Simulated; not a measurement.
Ga5N4: geometry relaxation (part 1 of 4)

System: Ga5N4 (slab, 9 atoms in the cell).
Method: DFT PBE, scalar-relativistic, plane waves, PAW, spin-polarised.

The structure derives from an entry of the Crystallography Open Database. The input holds or restrains some coordinates. Forces given for the steps count only the free coordinates. Figures and captions count atoms from 1; the log counts them from 0 in places.

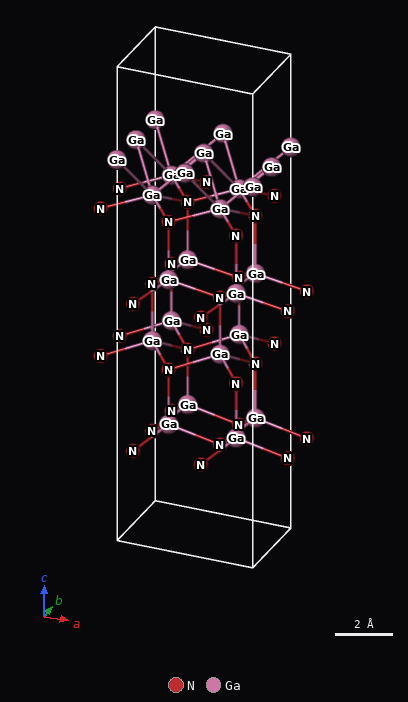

The starting structure (ball-and-stick view of the 2 × 2 repeat of the cell, with the vacuum cut short, seen slightly off an axis; bonded neighbours outside the cell are drawn too). An atom can appear more than once, as a periodic image. Near neighbours in the periodic cell (some may lie outside the picture): N has 3 Ga at 1.97 Å; Ga has 4 N at 1.94 to 2.09 Å; N has 4 Ga at 1.94 to 2.09 Å; Ga has 3 Ga at 2.45 Å and 3 N at 1.94 Å; Ga has 3 Ga at 2.45 Å.

**Input**
```yaml
crystal:
  lattice:
    - [3.2184289158, 0.0, 0.0]
    - [-1.6092144579, 2.7872412014, 0.0]
    - [0.0, 0.0, 27.5108194239]
  atoms:
    - { symbol: "N", position: [0.3333333333, 0.6666666667, 0.3089693501] }
    - { symbol: Ga, position: [0.6666666667, 0.3333333333, 0.3324609677] }
    - { symbol: "N", position: [0.6666666667, 0.3333333333, 0.4042596873] }
    - { symbol: Ga, position: [0.3333333333, 0.6666666667, 0.4277513049] }
    - { symbol: "N", position: [0.3333333333, 0.6666666667, 0.5022063241] }
    - { symbol: Ga, position: [0.6666666667, 0.3333333333, 0.5224943709] }
    - { symbol: "N", position: [0.6666666667, 0.3333333333, 0.598294895] }
    - { symbol: Ga, position: [0.3333333333, 0.6666666667, 0.6189348286] }
    - { symbol: Ga, position: [0.0, 0.0, 0.6770937651], spin: 1.0 }
basis:
  ecutwfc: 420
kpoints:
  mp_grid: { grid: [9, 9, 1] }
hamiltonian:
  xc: pbe
scf:
  occupations: { method: gaussian, width: 0.05 }
output:
  forces: true
  eigenvalues: true
  populations: true
  write_density: true
  write_potential: true
  elf: true
  volumetric_format: npy
magnetization:
  spin_polarized: true
relax:
  adjacent_minimum: "off"
  f_tol: 0.03
  max_steps: 70
  constraints: [{ sites: [0, 1, 2, 3] }]
efield:
  axis: 3
  dipole_correction: true
```

Run on 2 threads of Intel Xeon (Granite Rapids), 32 GiB of memory available, shared host.

Launch command:
```bash
dft run input.yaml --threads 2 --pin off --max-ram 5120MiB --backend cpu --events-out ev --progress --plain --runs-dir out
```

**Output**
```
Engine: dft, x86_64-unknown-linux-gnu
Pseudopotentials: kind: paw
Pseudopotential: N, paw, valence charge 5, recommended cutoff 420 eV (normal), N.paw
Pseudopotential: Ga, paw, valence charge 13, recommended cutoff 420 eV (normal), Ga.paw
Functional definition: PBE
  parameter kappa = 0.804
  parameter beta = 0.06672455060314922
  exchange = pbe_x(kappa = kappa, mu = beta*pi^2/3)
  correlation = pbe_c(beta = beta)
Crystal: 9 atoms, lattice volume = 246.787 Å³
Basis set: ecut = 420 eV, 4915 PW (Γ), exchange–correlation on 48×48×384 points (8 copies of the dense FFT grid, shifted against one another)
Bands: 52, of which v1, the nominal top of the filled ones, is band 43 counted from 1 (42 counted from 0)
Symmetry: 6 space group operations
k-points: 12 of 81 (time reversal used)
Non-local potential: N, projectors of the file, l = 0: 2, l = 1: 2, l = 2: 1
Non-local potential: Ga, projectors of the file, l = 0: 2, l = 1: 2, l = 2: 3, l = 3: 1
PAW form: soft (Blöchl's): semilocal exchange-correlation on the pseudo side does not see the compensation charge
PAW one-centre angular grid: N, 110 points (default); XC on 64 Gauss nodes
PAW one-centre angular grid: Ga, 590 points (default); XC on 64 Gauss nodes
Initial density: superposition of atomic densities (neutral atoms: chi_scale 0, normalization atom)
Starting moments: Σ|m| = 1 μB on 1 of 9 sites
Initial wavefunctions: pseudopotential atomic-orbital guess
Functional: x = pbe(κ = 0.804, μ = 0.2195149727645171), c = pbe(β = 0.06672455060314922)
SCF iter   1: F=—  HF=-20459.826065 eV  |F-HF|=—  |Δ(HF+E_count)|=         —  Δρ=5.99e-2 (↑5.99e-2 ↓5.78e-2)  dr2=5.81e1  dr2_m=2.00e0  M=0.037 μB ∫|m|=0.054 μB  β_m=0.30  ethr=3.10e-3  p=-0.000 e·Å  D=-8.81e-7 V/Å  ΔV_dip=0.00 eV  dr2_dipole=2.07e1  V_vac-E_F(+/−)=7.28/7.28 eV  ⟨swp⟩=7.5  Hψ=5397  notcnv=0
efield: sawtooth ramp at fractional position 0.9430 (placed from the atoms, in the widest stretch of the axis that holds none; the zero of the levels goes with the place), width 0.1000; the density the first Hamiltonian is built on has a dipole p = -0.000 e·Å; the dipole correction subtracts the counter field D = -8.81e-7 V/Å, which shifts the + side's vacuum level by +0.00 eV against the − side's; the planar-averaged density in the ramp window peaks in size at 4.8e-6 e/Å³
preconditioner: auto → Resta (q_TF=auto, 2.284 Å⁻¹)  ε∞=3.0  [insulator: Δε(μ)=0.213 eV  Ē_g=15.374 eV  σ=0.050 eV  W_gap=0.50  n_scr=38 (ndim 8)  ℏωp=21.8 eV  f_vac=0.515  D(μ)=0.84/eV (n_scr^D=6)  ε∞_Penn≈3.0  vacuum switching on, ρ_ref=1.7e-2 e/Å³]
spin=Collinear: Resta preconditioning applied to the charge; magnetization (m = ρ↑ − ρ↓) channel mixes plain (no charge-response kernel on spin).
SCF iter   2: F=—  HF=-20486.828702 eV  |F-HF|=—  |Δ(HF+E_count)|=    2.70e1  Δρ=7.66e-2 (↑7.44e-2 ↓7.66e-2)  dr2=1.96e3  dr2_m=9.85e-1  M=0.163 μB ∫|m|=0.167 μB  β_m=0.30  ethr=3.10e-3  p=0.791 e·Å  D=5.80e-1 V/Å  ΔV_dip=-15.96 eV  dr2_dipole=1.45e3  V_vac-E_F(+/−)=-1.64/14.32 eV  ⟨swp⟩=12.0  Hψ=5507  notcnv=0  defer=92  κ⁻¹=1.0e0(r=1)
preconditioner: auto → LDOS  [metal: Δε(μ)=0.047 eV  Ē_g=15.090 eV  σ=0.050 eV  W_gap=0.48  n_scr=38 (ndim 8)  ℏωp=21.8 eV  f_vac=0.518  D(μ)=3.47/eV (n_scr^D=12)]
spin=Collinear: LDOS preconditioning applied to the charge; magnetization (m = ρ↑ − ρ↓) channel mixes plain (no charge-response kernel on spin).
SCF iter   3: F=—  HF=-20452.411199 eV  |F-HF|=—  |Δ(HF+E_count)|=    3.44e1  Δρ=2.70e-2 (↑2.70e-2 ↓2.58e-2)  dr2=2.74e1  dr2_m=4.95e-1  M=0.027 μB ∫|m|=0.054 μB  β_m=0.30  ethr=3.10e-3  p=0.050 e·Å  D=3.69e-2 V/Å  ΔV_dip=-1.01 eV  dr2_dipole=1.55e1  V_vac-E_F(+/−)=6.79/7.81 eV  ⟨swp⟩=6.1  Hψ=3430  notcnv=0  defer=101  κ⁻¹=7.8e-4(r=2)
SCF iter   4: F=—  HF=-20450.705855 eV  |F-HF|=—  |Δ(HF+E_count)|=    1.71e0  Δρ=1.51e-2 (↑1.51e-2 ↓1.43e-2)  dr2=3.22e0  dr2_m=2.47e-1  M=-0.001 μB ∫|m|=0.024 μB  β_m=0.30  ethr=3.10e-3  p=0.073 e·Å  D=5.33e-2 V/Å  ΔV_dip=-1.47 eV  dr2_dipole=1.61e0  V_vac-E_F(+/−)=6.52/7.99 eV  ⟨swp⟩=4.5  Hψ=2138  notcnv=0  defer=101  κ⁻¹=8.9e-5(r=3)
SCF iter   5: F=—  HF=-20450.457715 eV  |F-HF|=—  |Δ(HF+E_count)|=   2.48e-1  Δρ=1.06e-2 (↑1.06e-2 ↓1.03e-2)  dr2=2.22e0  dr2_m=1.23e-1  M=-0.005 μB ∫|m|=0.025 μB  β_m=0.30  ethr=3.10e-3  p=0.157 e·Å  D=1.15e-1 V/Å  ΔV_dip=-3.17 eV  dr2_dipole=1.31e0  V_vac-E_F(+/−)=4.69/7.86 eV  ⟨swp⟩=4.2  Hψ=1908  notcnv=0  defer=83  κ⁻¹=5.3e-5(r=4)
SCF iter   6: F=—  HF=-20450.404674 eV  |F-HF|=—  |Δ(HF+E_count)|=   5.30e-2  Δρ=6.31e-3 (↑6.31e-3 ↓6.11e-3)  dr2=2.91e-1  dr2_m=6.14e-2  M=-0.005 μB ∫|m|=0.042 μB  β_m=0.30  ethr=2.61e-3  p=0.162 e·Å  D=1.19e-1 V/Å  ΔV_dip=-3.27 eV  dr2_dipole=1.56e-1  V_vac-E_F(+/−)=4.48/7.76 eV  ⟨swp⟩=2.0  Hψ=1303  notcnv=0  defer=83  κ⁻¹=2.4e-5(r=5)
SCF iter   7: F=—  HF=-20450.404459 eV  |F-HF|=—  |Δ(HF+E_count)|=   2.15e-4  Δρ=5.83e-3 (↑5.83e-3 ↓4.73e-3)  dr2=5.72e-1  dr2_m=3.25e-2  M=-0.047 μB ∫|m|=0.087 μB  β_m=0.30  ethr=3.42e-4  p=0.167 e·Å  D=1.23e-1 V/Å  ΔV_dip=-3.37 eV  dr2_dipole=2.93e-1  V_vac-E_F(+/−)=4.41/7.79 eV  ⟨swp⟩=2.5  Hψ=1950  notcnv=0  defer=87  κ⁻¹=3.4e-6(r=6)
SCF iter   8: F=—  HF=-20450.401975 eV  |F-HF|=—  |Δ(HF+E_count)|=   2.48e-3  Δρ=4.24e-3 (↑3.27e-3 ↓4.24e-3)  dr2=1.80e-1  dr2_m=2.83e-2  M=-0.153 μB ∫|m|=0.184 μB  β_m=0.30  ethr=3.42e-4  p=0.184 e·Å  D=1.35e-1 V/Å  ΔV_dip=-3.72 eV  dr2_dipole=1.14e-1  V_vac-E_F(+/−)=3.98/7.70 eV  ⟨swp⟩=2.2  Hψ=1455  notcnv=0  defer=86
Mixer restart at iter 8: flushing history
spin-set hold released at iteration 8 (site moments contracting): the magnetisation degrees of freedom join the quasi-Newton model from the next iteration; the mixer history was flushed
SCF iter   9: F=—  HF=-20450.411846 eV  |F-HF|=—  |Δ(HF+E_count)|=   9.87e-3  Δρ=5.16e-3 (↑5.02e-3 ↓5.16e-3)  dr2=1.49e-2  dr2_m=5.74e-2  M=-0.336 μB ∫|m|=0.355 μB  β_m=0.65  ethr=2.12e-4  p=0.185 e·Å  D=1.36e-1 V/Å  ΔV_dip=-3.74 eV  dr2_dipole=6.45e-3  V_vac-E_F(+/−)=3.93/7.67 eV  ⟨swp⟩=1.6  Hψ=1231  notcnv=0  defer=87
density mixer auto → msr1: a metal under ldos (density of states about μ 0.75 of a free-electron gas's, 38 screened modes)
SCF iter  10: F=—  HF=-20450.477668 eV  |F-HF|=—  |Δ(HF+E_count)|=   6.58e-2  Δρ=8.60e-3 (↑8.60e-3 ↓2.88e-3)  dr2=1.34e0  dr2_m=6.89e-2  M=-0.585 μB ∫|m|=0.595 μB  β_m=0.65  ethr=1.75e-5  p=0.186 e·Å  D=1.36e-1 V/Å  ΔV_dip=-3.74 eV  dr2_dipole=8.84e-1  V_vac-E_F(+/−)=3.75/7.49 eV  ⟨swp⟩=2.8  Hψ=2058  notcnv=0  defer=87
SCF iter  11: F=—  HF=-20450.476190 eV  |F-HF|=—  |Δ(HF+E_count)|=   1.48e-3  Δρ=3.66e-3 (↑3.66e-3 ↓2.70e-3)  dr2=1.98e-2  dr2_m=2.08e-2  M=-0.544 μB ∫|m|=0.553 μB  β_m=0.71  ethr=1.75e-5  p=0.169 e·Å  D=1.24e-1 V/Å  ΔV_dip=-3.42 eV  dr2_dipole=1.84e-3  V_vac-E_F(+/−)=3.92/7.34 eV  ⟨swp⟩=3.9  Hψ=2077  notcnv=0  defer=79
SCF iter  12: F=—  HF=-20450.496778 eV  |F-HF|=—  |Δ(HF+E_count)|=   2.06e-2  Δρ=2.85e-3 (↑2.85e-3 ↓7.80e-4)  dr2=6.51e-2  dr2_m=6.42e-3  M=-0.642 μB ∫|m|=0.664 μB  β_m=0.80  ethr=1.75e-5  p=0.159 e·Å  D=1.16e-1 V/Å  ΔV_dip=-3.20 eV  dr2_dipole=2.77e-2  V_vac-E_F(+/−)=3.90/7.10 eV  ⟨swp⟩=2.9  Hψ=2060  notcnv=0  defer=78
SCF iter  13: F=—  HF=-20450.498279 eV  |F-HF|=—  |Δ(HF+E_count)|=   1.50e-3  Δρ=9.59e-4 (↑9.59e-4 ↓5.95e-4)  dr2=1.69e-2  dr2_m=2.47e-4  M=-0.632 μB ∫|m|=0.669 μB  β_m=0.90  ethr=1.75e-5  p=0.153 e·Å  D=1.12e-1 V/Å  ΔV_dip=-3.08 eV  dr2_dipole=1.91e-3  V_vac-E_F(+/−)=3.91/6.99 eV  ⟨swp⟩=2.3  Hψ=1690  notcnv=0  defer=80
SCF iter  14: F=—  HF=-20450.498684 eV  |F-HF|=—  |Δ(HF+E_count)|=   4.05e-4  Δρ=8.88e-4 (↑8.88e-4 ↓5.60e-4)  dr2=1.54e-2  dr2_m=9.47e-5  M=-0.642 μB ∫|m|=0.680 μB  β_m=0.85  ethr=1.75e-5  p=0.152 e·Å  D=1.11e-1 V/Å  ΔV_dip=-3.06 eV  dr2_dipole=5.32e-3  V_vac-E_F(+/−)=3.89/6.96 eV  ⟨swp⟩=2.0  Hψ=1412  notcnv=0  defer=78
SCF iter  15: F=—  HF=-20450.498167 eV  |F-HF|=—  |Δ(HF+E_count)|=   5.17e-4  Δρ=5.61e-4 (↑5.61e-4 ↓5.03e-4)  dr2=8.65e-3  dr2_m=1.40e-5  M=-0.647 μB ∫|m|=0.687 μB  β_m=0.81  ethr=1.75e-5  p=0.151 e·Å  D=1.10e-1 V/Å  ΔV_dip=-3.04 eV  dr2_dipole=4.65e-3  V_vac-E_F(+/−)=3.88/6.92 eV  ⟨swp⟩=2.1  Hψ=1629  notcnv=0  defer=78
SCF iter  16: F=—  HF=-20450.497712 eV  |F-HF|=—  |Δ(HF+E_count)|=   4.56e-4  Δρ=4.19e-4 (↑1.54e-4 ↓4.19e-4)  dr2=1.81e-3  dr2_m=1.05e-4  M=-0.645 μB ∫|m|=0.688 μB  β_m=0.73  ethr=1.02e-5  p=0.149 e·Å  D=1.09e-1 V/Å  ΔV_dip=-3.00 eV  dr2_dipole=8.92e-4  V_vac-E_F(+/−)=3.88/6.88 eV  ⟨swp⟩=2.0  Hψ=1838  notcnv=0  defer=82
SCF iter  17: F=—  HF=-20450.497779 eV  |F-HF|=—  |Δ(HF+E_count)|=   6.71e-5  Δρ=1.88e-4 (↑1.88e-4 ↓8.47e-5)  dr2=8.50e-5  dr2_m=2.91e-5  M=-0.639 μB ∫|m|=0.679 μB  β_m=0.75  ethr=2.13e-6  p=0.149 e·Å  D=1.10e-1 V/Å  ΔV_dip=-3.02 eV  dr2_dipole=1.99e-5  V_vac-E_F(+/−)=3.88/6.89 eV  ⟨swp⟩=2.0  Hψ=2008  notcnv=0  defer=82
SCF iter  18: F=—  HF=-20450.497802 eV  |F-HF|=—  |Δ(HF+E_count)|=   2.34e-5  Δρ=1.25e-4 (↑3.78e-5 ↓1.25e-4)  dr2=6.43e-4  dr2_m=1.09e-5  M=-0.636 μB ∫|m|=0.675 μB  β_m=0.75  ethr=1.00e-7  p=0.150 e·Å  D=1.10e-1 V/Å  ΔV_dip=-3.03 eV  dr2_dipole=4.27e-4  V_vac-E_F(+/−)=3.88/6.91 eV  ⟨swp⟩=3.0  Hψ=2484  notcnv=0  defer=82
SCF iter  19: F=—  HF=-20450.497810 eV  |F-HF|=—  |Δ(HF+E_count)|=   7.51e-6  Δρ=6.93e-5 (↑6.93e-5 ↓6.69e-5)  dr2=2.35e-4  dr2_m=1.99e-6  M=-0.642 μB ∫|m|=0.683 μB  β_m=0.72  ethr=1.00e-7  p=0.150 e·Å  D=1.10e-1 V/Å  ΔV_dip=-3.02 eV  dr2_dipole=1.24e-4  V_vac-E_F(+/−)=3.88/6.90 eV  ⟨swp⟩=2.2  Hψ=1771  notcnv=0  defer=82
SCF iter  20: F=—  HF=-20450.497813 eV  |F-HF|=—  |Δ(HF+E_count)|=   3.03e-6  Δρ=2.74e-5 (↑2.71e-5 ↓2.74e-5)  dr2=1.58e-5  dr2_m=5.40e-7  M=-0.641 μB ∫|m|=0.681 μB  β_m=0.67  ethr=2.65e-8  p=0.150 e·Å  D=1.10e-1 V/Å  ΔV_dip=-3.03 eV  dr2_dipole=5.04e-6  V_vac-E_F(+/−)=3.88/6.91 eV  ⟨swp⟩=24.1  Hψ=14808  notcnv=0
SCF iter  21: F=-20450.497813 eV  HF=-20450.497813 eV  |F-HF|=6.25e-7  |Δ(HF+E_count)|=   5.95e-7  Δρ=9.44e-6 (↑7.28e-6 ↓9.44e-6)  dr2=9.66e-7  dr2_m=6.57e-8  M=-0.641 μB ∫|m|=0.681 μB  ethr=1.86e-8  p=0.150 e·Å  D=1.10e-1 V/Å  ΔV_dip=-3.03 eV  dr2_dipole=2.46e-8  V_vac-E_F(+/−)=3.88/6.91 eV  ⟨swp⟩=14.2  Hψ=11511  notcnv=0
SCF 1 converged in 21 iterations: F = -20450.497813 eV  dr2 = 9.66e-7
  Residual-converged pass: ⟨swp⟩=1.0  Hψ=1344  notcnv=0  max |occ|·‖R‖ = 7.0e-9 eV (tolerance 1.0e-8 eV)  dr2=9.66e-7  dr2_m=6.57e-8  dr2_onsite=1.40e-7  max |Δocc| = 1.7e-10
  greatest PAW one-centre occupation: 0.996 electrons in one spin orbital (limit 2), on the Ga atom at site 1 (counted from 0), in its partial waves of l = 2
relax step   1: F+E_penalty+E_count = -20450.49781271 eV  Δ(F+E_penalty+E_count) = +0.000e0 eV  max|allowed force component| = 3.436e0 eV/Å  Δτ_max = 0.0000 Å  (21 SCF iters, dr2 threshold 2.25e-5 eV, accepted)
Initial density: handed on by an earlier stage of this run
Starting moments: Σ|m| = 1 μB on 1 of 9 sites; this step starts from the density that it was given
Initial wavefunctions: those handed on with the density
iter 1 solved again at ethr=1.45e-3 eV; its pass at ethr=3.10e-3 eV (dr2=1.23e0 eV) is discarded
```
